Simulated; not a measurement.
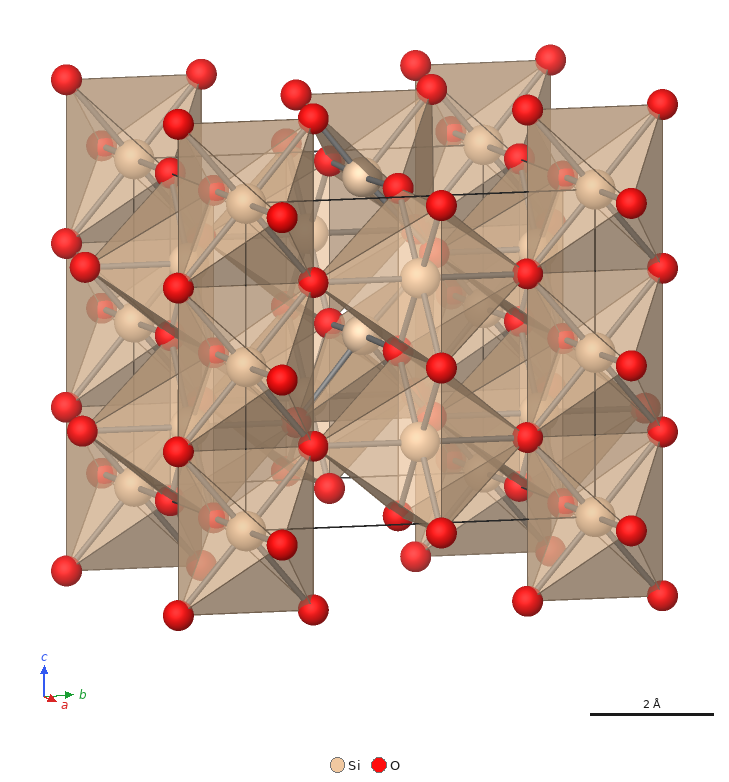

Fig. 1: The starting structure (polyhedral view of the cell of the calculation, seen slightly off an axis; polyhedra are completed across the faces of the cell).

**Nudged elastic band of Si$_{8}$O$_{15}$ (part 1 of 3)**

- system: Si$_{8}$O$_{15}$ (defect cell, 23 atoms in the cell)
- method: DFT PBE, scalar-relativistic, plane waves, PAW, PAW set soft_1, no spin polarisation

The structure derives from an entry of the Crystallography Open Database. It belongs to a series of runs on one base structure; here: band between the two ends.

Input:
```yaml
crystal:
  lattice:
    - [-4.2244, -4.2244, 0.0]
    - [4.2244, -4.2244, 0.0]
    - [0.0, 0.0, 5.3792]
  atoms:
    - { symbol: Si, position: [0.49846802, 0.49440226, -0.00921935] }
    - { symbol: Si, position: [-0.00152576, 0.49856351, 0.24972814] }
    - { symbol: O, position: [0.19154269, 0.4987231, -0.00214756] }
    - { symbol: O, position: [-0.00152568, 0.19363965, 0.24973288] }
    - { symbol: O, position: [0.80540628, 0.49874548, -0.00215255] }
    - { symbol: O, position: [-0.00151676, 0.80737577, 0.24972968] }
    - { symbol: Si, position: [0.49847533, 0.49447394, 0.50865239] }
    - { symbol: Si, position: [-0.00152238, 0.49957486, 0.74973393] }
    - { symbol: O, position: [0.19154215, 0.49874436, 0.50161154] }
    - { symbol: O, position: [-0.00152457, 0.19374282, 0.74973045] }
    - { symbol: O, position: [0.80540598, 0.49874498, 0.50161817] }
    - { symbol: O, position: [-0.00151421, 0.80744654, 0.74973375] }
    - { symbol: Si, position: [-0.00151922, 0.00143044, -0.00106515] }
    - { symbol: Si, position: [0.49847856, 0.00046912, 0.24973072] }
    - { symbol: O, position: [0.69173652, 0.00628365, -0.00226054] }
    - { symbol: O, position: [0.49846875, 0.69284929, 0.24971338] }
    - { symbol: O, position: [0.30523243, 0.00630057, -0.00226873] }
    - { symbol: O, position: [0.49847802, 0.30464737, 0.24974669] }
    - { symbol: Si, position: [-0.00152007, 0.00142544, 0.50052332] }
    - { symbol: Si, position: [0.49849416, -0.00300174, 0.74973549] }
    - { symbol: O, position: [0.69173977, 0.00626471, 0.50172308] }
    - { symbol: O, position: [0.49846207, 0.70070407, 0.74973003] }
    - { symbol: O, position: [0.3052315, 0.0063018, 0.50173477] }
basis:
  ecutwfc: 420.0
kpoints:
  mp_grid: { grid: [2, 2, 2] }
hamiltonian:
  xc: pbe
  pseudopotentials: { kind: paw, paw: { folder: soft_1 } }
scf:
  occupations: { method: gaussian, width: 0.05 }
  lower_state_search: "off"
neb:
  images: 3
  f_tol: 0.05
  initial_path: idpp
  max_iterations: 80
  spring: 1.0
  final_atoms:
    - { symbol: Si, position: [0.5, 0.50627603, -0.00897647] }
    - { symbol: Si, position: [0.0, 0.50200336, 0.25] }
    - { symbol: O, position: [0.19307071, 0.50186881, -0.0018807] }
    - { symbol: O, position: [0.0, 0.19320296, 0.25] }
    - { symbol: O, position: [0.80692929, 0.50186881, -0.0018807] }
    - { symbol: O, position: [0.0, 0.80694356, 0.25] }
    - { symbol: Si, position: [0.5, 0.50627603, 0.50897647] }
    - { symbol: Si, position: [0.0, 0.5009731, 0.75] }
    - { symbol: O, position: [0.19307071, 0.50186881, 0.5018807] }
    - { symbol: O, position: [0.0, 0.19315057, 0.75] }
    - { symbol: O, position: [0.80692929, 0.50186881, 0.5018807] }
    - { symbol: O, position: [0.0, 0.80684929, 0.75] }
    - { symbol: Si, position: [0.0, -0.00083668, -0.00079153] }
    - { symbol: Si, position: [0.5, 0.00031789, 0.25] }
    - { symbol: O, position: [0.69324198, -0.00564124, -0.00200866] }
    - { symbol: O, position: [0.5, 0.69602832, 0.25] }
    - { symbol: O, position: [0.30675802, -0.00564124, -0.00200866] }
    - { symbol: O, position: [0.5, 0.3078147, 0.25] }
    - { symbol: Si, position: [0.0, -0.00083668, 0.50079153] }
    - { symbol: Si, position: [0.5, 0.00391303, 0.75] }
    - { symbol: O, position: [0.69324198, -0.00564124, 0.50200866] }
    - { symbol: O, position: [0.5, 0.29991426, 0.75] }
    - { symbol: O, position: [0.30675802, -0.00564124, 0.50200866] }
  order_check: true
```

Launch command:
```bash
dft run input.yaml --threads 1 --pin off --max-ram 3072MiB --backend cpu --events-out ev --progress --plain --runs-dir out
```

What the program printed:
```
Warning: neb: disabling space-group detection — the band's intermediate images generally break the endpoint symmetry, so no spatial operation reduces the k-mesh or symmetrises the density, except that a semilocal band can use its path's symmetry ahead of convergence; time reversal is kept, so that k and −k are solved as one point where they differ and the mesh holds both, and exact exchange and, on two spinor components, a DFT+U term hold to it where the run has them: on two components no moment then forms, and a state that bears one, which a typed moment (crystal.atoms[].spin; refused beside efield: under a hybrid functional) reaches, can lie lower, under hf by electronvolts; crystal.symmetry.detect: false (a key that needs symmetry detection or time reversal refuses this as the deck is read) with time_reversal: false beside it drops time reversal too
Engine: dft, aarch64-unknown-linux-gnu
Pseudopotentials: kind: paw
Pseudopotential: Si, paw, valence charge 4, recommended cutoff 420 eV (normal), [file]
Pseudopotential: O, paw, valence charge 6, recommended cutoff 420 eV (normal), [file]
Functional definition: PBE
  parameter kappa = 0.804
  parameter beta = 0.06672455060314922
  exchange = pbe_x(kappa = kappa, mu = beta*pi^2/3)
  correlation = pbe_c(beta = beta)
NEB image 0
Crystal: 23 atoms, lattice volume = 191.990 Å³
Basis set: ecut = 420 eV, 3713 PW (Γ), exchange–correlation on 80×80×72 points (8 copies of the dense FFT grid, shifted against one another)
Bands: 84, of which v1, the nominal top of the filled ones, is band 61 counted from 1 (60 counted from 0)
Symmetry: 1 space group operations
k-points: 8
Non-local potential: Si, projectors of the file, l = 0: 2, l = 1: 2, l = 2: 1
Non-local potential: O, projectors of the file, l = 0: 2, l = 1: 2, l = 2: 1
PAW form: soft (Blöchl's): semilocal exchange-correlation on the pseudo side does not see the compensation charge
PAW one-centre angular grid: Si, 110 points (default); XC on 64 Gauss nodes
PAW one-centre angular grid: O, 110 points (default); XC on 64 Gauss nodes
Initial density: superposition of atomic densities (chi_scale 0.1, normalization cell, long waves kept (reshape's long-wave potential 0.14 eV rms))
Initial wavefunctions: pseudopotential atomic-orbital guess
Functional: x = pbe(κ = 0.804, μ = 0.2195149727645171), c = pbe(β = 0.06672455060314922)
SCF iter   1: F=—  HF=-13624.376429 eV  |F-HF|=—  |Δ(HF+E_count)|=         —  Δρ=1.36e-1  dr2=2.92e1  ethr=3.10e-3  ⟨swp⟩=6.5  Hψ=3120  notcnv=0  defer=70
preconditioner: auto → Resta (q_TF=auto, 2.530 Å⁻¹)  ε∞=3.5  [insulator: Δε(μ)=3.145 eV  Ē_g=18.593 eV  σ=0.050 eV  W_gap=1.00  n_scr=48 (ndim 8)  ℏωp=29.6 eV  f_vac=0.000  D(μ)=0.00/eV (n_scr^D=0)  ε∞_Penn≈3.5]
SCF iter   2: F=—  HF=-13616.825082 eV  |F-HF|=—  |Δ(HF+E_count)|=    7.55e0  Δρ=4.51e-2  dr2=1.81e0  ethr=3.10e-3  ⟨swp⟩=3.2  Hψ=1376  notcnv=0  defer=129
SCF iter   3: F=—  HF=-13616.810829 eV  |F-HF|=—  |Δ(HF+E_count)|=   1.43e-2  Δρ=2.25e-2  dr2=4.49e-1  ethr=1.48e-3  ⟨swp⟩=2.0  Hψ=830  notcnv=0  defer=130
SCF iter   4: F=—  HF=-13616.869116 eV  |F-HF|=—  |Δ(HF+E_count)|=   5.83e-2  Δρ=1.88e-3  dr2=4.60e-3  ethr=3.68e-4  ⟨swp⟩=4.0  Hψ=1117  notcnv=0  defer=130
SCF iter   5: F=—  HF=-13616.871892 eV  |F-HF|=—  |Δ(HF+E_count)|=   2.78e-3  Δρ=1.14e-3  dr2=1.74e-3  ethr=3.77e-6  ⟨swp⟩=2.0  Hψ=1227  notcnv=0  defer=130
SCF iter   6: F=—  HF=-13616.871797 eV  |F-HF|=—  |Δ(HF+E_count)|=   9.50e-5  Δρ=1.92e-4  dr2=6.25e-5  ethr=1.42e-6  ⟨swp⟩=2.0  Hψ=1005  notcnv=0  defer=130
SCF iter   7: F=—  HF=-13616.871849 eV  |F-HF|=—  |Δ(HF+E_count)|=   5.23e-5  Δρ=4.85e-5  dr2=3.32e-6  ethr=5.12e-8  ⟨swp⟩=2.0  Hψ=1060  notcnv=0  defer=130
SCF iter   8: F=—  HF=-13616.871850 eV  |F-HF|=—  |Δ(HF+E_count)|=   1.13e-6  Δρ=3.35e-5  dr2=1.44e-6  ethr=2.72e-9  ⟨swp⟩=2.4  Hψ=1028  notcnv=0  defer=130
SCF iter   9: F=-13616.871850 eV  HF=-13616.871850 eV  |F-HF|=1.74e-8  |Δ(HF+E_count)|=   2.87e-7  Δρ=6.39e-6  dr2=6.15e-8  ethr=8.20e-11  ⟨swp⟩=3.9  Hψ=2721  notcnv=0
SCF 1 converged in 9 iterations: F = -13616.871850 eV  dr2 = 6.15e-8
  greatest PAW one-centre occupation: 0.862 electrons in one spin orbital (limit 2), on the O atom at site 21 (counted from 0), in its partial waves of l = 0
NSCF: frozen V_eff on 8 k-points
NEB image 4
SCF iter   1: F=—  HF=-13624.377543 eV  |F-HF|=—  |Δ(HF+E_count)|=         —  Δρ=1.36e-1  dr2=2.92e1  ethr=3.10e-3  ⟨swp⟩=6.5  Hψ=3118  notcnv=0  defer=72
preconditioner: auto → Resta (q_TF=auto, 2.530 Å⁻¹)  ε∞=3.5  [insulator: Δε(μ)=3.146 eV  Ē_g=18.594 eV  σ=0.050 eV  W_gap=1.00  n_scr=48 (ndim 8)  ℏωp=29.6 eV  f_vac=0.000  D(μ)=0.00/eV (n_scr^D=0)  ε∞_Penn≈3.5]
SCF iter   2: F=—  HF=-13616.825041 eV  |F-HF|=—  |Δ(HF+E_count)|=    7.55e0  Δρ=4.51e-2  dr2=1.81e0  ethr=3.10e-3  ⟨swp⟩=3.2  Hψ=1376  notcnv=0  defer=129
SCF iter   3: F=—  HF=-13616.810870 eV  |F-HF|=—  |Δ(HF+E_count)|=   1.42e-2  Δρ=2.25e-2  dr2=4.49e-1  ethr=1.48e-3  ⟨swp⟩=2.0  Hψ=830  notcnv=0  defer=130
SCF iter   4: F=—  HF=-13616.869138 eV  |F-HF|=—  |Δ(HF+E_count)|=   5.83e-2  Δρ=1.87e-3  dr2=4.56e-3  ethr=3.68e-4  ⟨swp⟩=4.0  Hψ=1117  notcnv=0  defer=130
SCF iter   5: F=—  HF=-13616.871920 eV  |F-HF|=—  |Δ(HF+E_count)|=   2.78e-3  Δρ=1.14e-3  dr2=1.73e-3  ethr=3.74e-6  ⟨swp⟩=2.0  Hψ=1223  notcnv=0  defer=130
SCF iter   6: F=—  HF=-13616.871816 eV  |F-HF|=—  |Δ(HF+E_count)|=   1.04e-4  Δρ=1.93e-4  dr2=6.27e-5  ethr=1.42e-6  ⟨swp⟩=2.0  Hψ=1000  notcnv=0  defer=130
SCF iter   7: F=—  HF=-13616.871851 eV  |F-HF|=—  |Δ(HF+E_count)|=   3.47e-5  Δρ=4.81e-5  dr2=3.28e-6  ethr=5.14e-8  ⟨swp⟩=2.0  Hψ=1060  notcnv=0  defer=130
SCF iter   8: F=—  HF=-13616.871852 eV  |F-HF|=—  |Δ(HF+E_count)|=   1.13e-6  Δρ=3.32e-5  dr2=1.41e-6  ethr=2.69e-9  ⟨swp⟩=2.4  Hψ=1028  notcnv=0  defer=130
SCF iter   9: F=-13616.871852 eV  HF=-13616.871852 eV  |F-HF|=1.69e-8  |Δ(HF+E_count)|=   2.83e-7  Δρ=6.39e-6  dr2=6.14e-8  ethr=8.20e-11  ⟨swp⟩=4.0  Hψ=2722  notcnv=0
SCF 2 converged in 9 iterations: F = -13616.871852 eV  dr2 = 6.14e-8
NSCF: frozen V_eff on 8 k-points
NEB end point (image 0): max|allowed force component| = 8.945e-3 eV/Å (the criterion of neb.relax_end_points is 1.000e-2)
NEB end point (image 4): max|allowed force component| = 8.181e-3 eV/Å (the criterion of neb.relax_end_points is 1.000e-2)
NEB image 1
Initial density: superposition of atomic densities (chi_scale 0.1, normalization cell, long waves kept (reshape's long-wave potential 0.13 eV rms))
SCF iter   1: F=—  HF=-13622.188036 eV  |F-HF|=—  |Δ(HF+E_count)|=         —  Δρ=1.40e-1  dr2=3.14e1  ethr=3.10e-3  ⟨swp⟩=6.5  Hψ=3123  notcnv=0  defer=67
preconditioner: auto → Resta (q_TF=auto, 2.530 Å⁻¹)  ε∞=3.5  [insulator: Δε(μ)=1.741 eV  Ē_g=18.648 eV  σ=0.050 eV  W_gap=1.00  n_scr=48 (ndim 8)  ℏωp=29.6 eV  f_vac=0.000  D(μ)=0.00/eV (n_scr^D=0)  ε∞_Penn≈3.5]
SCF iter   2: F=—  HF=-13613.933076 eV  |F-HF|=—  |Δ(HF+E_count)|=    8.25e0  Δρ=4.57e-2  dr2=2.01e0  ethr=3.10e-3  ⟨swp⟩=3.2  Hψ=1366  notcnv=0  defer=135
SCF iter   3: F=—  HF=-13613.850754 eV  |F-HF|=—  |Δ(HF+E_count)|=   8.23e-2  Δρ=2.26e-2  dr2=4.73e-1  ethr=1.65e-3  ⟨swp⟩=2.0  Hψ=825  notcnv=0  defer=135
SCF iter   4: F=—  HF=-13613.898064 eV  |F-HF|=—  |Δ(HF+E_count)|=   4.73e-2  Δρ=2.20e-3  dr2=6.63e-3  ethr=3.88e-4  ⟨swp⟩=3.9  Hψ=1071  notcnv=0  defer=135
[...]
  greatest PAW one-centre occupation: 0.875 electrons in one spin orbital (limit 2), on the O atom at site 21 (counted from 0), in its partial waves of l = 0
NEB image 2
Initial density: superposition of atomic densities (chi_scale 0.1, normalization cell, long waves kept (reshape's long-wave potential 0.11 eV rms))
preconditioner: auto → Resta (q_TF=auto, 2.530 Å⁻¹)  ε∞=3.5  [insulator: Δε(μ)=0.343 eV  Ē_g=18.659 eV  σ=0.050 eV  W_gap=1.00  n_scr=48 (ndim 8)  ℏωp=29.6 eV  f_vac=0.000  D(μ)=0.00/eV (n_scr^D=0)  ε∞_Penn≈3.5]
  greatest PAW one-centre occupation: 0.889 electrons in one spin orbital (limit 2), on the O atom at site 21 (counted from 0), in its partial waves of l = 0
NEB image 3
Initial density: superposition of atomic densities (chi_scale 0.1, normalization cell, long waves kept (reshape's long-wave potential 0.12 eV rms))
preconditioner: auto → Resta (q_TF=auto, 2.530 Å⁻¹)  ε∞=3.5  [insulator: Δε(μ)=1.735 eV  Ē_g=18.646 eV  σ=0.050 eV  W_gap=1.00  n_scr=48 (ndim 8)  ℏωp=29.6 eV  f_vac=0.000  D(μ)=0.00/eV (n_scr^D=0)  ε∞_Penn≈3.5]
NEB iter   1: max|band force component| = 5.040e0 eV/Å  barrier→ = 6.2326 eV  barrier← = 6.2326 eV  Δτ_max = 0.1075 Å  (48 SCF iters)
NEB image 1
Initial density: handed on by an earlier stage of this run
Initial wavefunctions: those handed on with the density
preconditioner: auto → Resta (q_TF=auto, 2.530 Å⁻¹)  ε∞=3.8  [insulator: Δε(μ)=1.748 eV  Ē_g=17.830 eV  σ=0.050 eV  W_gap=1.00  n_scr=48 (ndim 8)  ℏωp=29.6 eV  f_vac=0.000  D(μ)=0.00/eV (n_scr^D=0)  ε∞_Penn≈3.8]
  greatest PAW one-centre occupation: 0.873 electrons in one spin orbital (limit 2), on the O atom at site 21 (counted from 0), in its partial waves of l = 0
NEB image 2
preconditioner: auto → Resta (q_TF=auto, 2.530 Å⁻¹)  ε∞=3.8  [insulator: Δε(μ)=0.071 eV  Ē_g=17.803 eV  σ=0.050 eV  W_gap=0.68  n_scr=48 (ndim 8)  ℏωp=29.6 eV  f_vac=0.000  D(μ)=4.37/eV (n_scr^D=26)  ε∞_Penn≈3.8]
  greatest PAW one-centre occupation: 0.887 electrons in one spin orbital (limit 2), on the O atom at site 21 (counted from 0), in its partial waves of l = 0
NEB image 3
preconditioner: auto → Resta (q_TF=auto, 2.530 Å⁻¹)  ε∞=3.8  [insulator: Δε(μ)=1.745 eV  Ē_g=17.830 eV  σ=0.050 eV  W_gap=1.00  n_scr=48 (ndim 8)  ℏωp=29.6 eV  f_vac=0.000  D(μ)=0.00/eV (n_scr^D=0)  ε∞_Penn≈3.8]
NEB iter   2: max|band force component| = 2.637e0 eV/Å  barrier→ = 5.6209 eV  barrier← = 5.6209 eV  Δτ_max = 0.1737 Å  (21 SCF iters)
[... from here on the SCF iterations and repeated set-up lines of each step are left out, up to the last step ...]
NEB image 1
NEB image 2
NEB image 3
NEB iter   3: max|band force component| = 1.038e0 eV/Å  barrier→ = 5.1857 eV  barrier← = 5.1857 eV  Δτ_max = 0.0542 Å  (24 SCF iters)
NEB image 1
NEB image 2
NEB image 3
NEB iter   4: max|band force component| = 6.754e-1 eV/Å  barrier→ = 5.1660 eV  barrier← = 5.1660 eV  Δτ_max = 0.0110 Å  (21 SCF iters)
NEB image 1
NEB image 2
NEB image 3
NEB iter   5: max|band force component| = 1.924e-1 eV/Å  barrier→ = 5.1611 eV  barrier← = 5.1611 eV  CI = image 2  Δτ_max = 0.0176 Å  (18 SCF iters)
NEB image 1
NEB image 2
NEB image 3
NEB iter   6: max|band force component| = 1.093e-1 eV/Å  barrier→ = 5.1572 eV  barrier← = 5.1572 eV  CI = image 2  Δτ_max = 0.0086 Å  (16 SCF iters)
NEB image 1
NEB image 2
NEB image 3
NEB iter   7: max|band force component| = 8.682e-2 eV/Å  barrier→ = 5.1556 eV  barrier← = 5.1556 eV  CI = image 2  Δτ_max = 0.0079 Å  (15 SCF iters)
NEB image 1
NEB image 2
NEB image 3
NEB iter   8: max|band force component| = 8.329e-2 eV/Å  barrier→ = 5.1539 eV  barrier← = 5.1539 eV  CI = image 2  Δτ_max = 0.0071 Å  (15 SCF iters)
NEB image 1
NEB image 2
NEB image 3
NEB iter   9: max|band force component| = 6.980e-2 eV/Å  barrier→ = 5.1520 eV  barrier← = 5.1520 eV  CI = image 2  Δτ_max = 0.0072 Å  (15 SCF iters)
NEB image 1
NEB image 2
NEB image 3
```

The PBE path search behind this (23 atoms in its input) took 6.8 min on one thread of Arm Neoverse V2, with a peak memory of 0.65 GiB. The host was shared with other jobs. The program was a development build.
